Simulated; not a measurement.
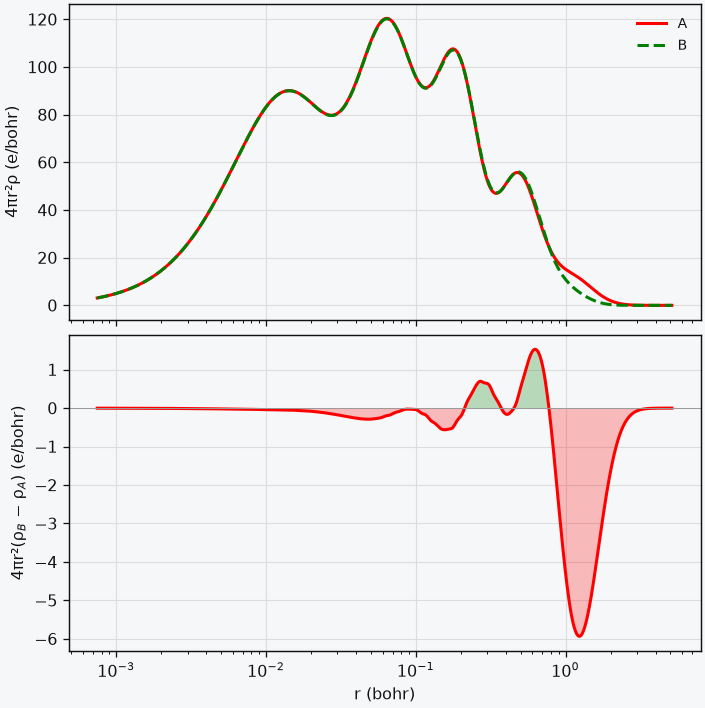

Two charge states of holmium were computed: Ho¹¹⁺ in [Kr] 4d10 4f7 5s1 5p2 (high spin); Ho⁶⁺ in [Xe] 4f6 5d1 (high spin). Method: scalar-relativistic Kohn-Sham, LDA (Slater exchange, Perdew-Wang correlation), spin-polarised, spherical densities, finite nucleus; computed with the in-house radial solver.

The plot shows both radial densities and the radial density of run B less that of run A; on the logarithmic r axis, areas aren't charges.

Question: Assign A and B and describe the change of the density.

Answer: A is Ho⁶⁺ in [Xe] 4f6 5d1 (high spin); B is Ho¹¹⁺ in [Kr] 4d10 4f7 5s1 5p2 (high spin). B holds 0.37 electrons more than A where the difference is positive (most at r = 0.63 bohr) and 5.4 electrons fewer where it is negative (most at r = 1.2 bohr), a net change of −5. The energy of B less that of A is 728.1 eV.

Timing: of two timed runs behind this, the shorter took 0.29 s of wall time and the longer 0.3 s, on one thread (processor not recorded).
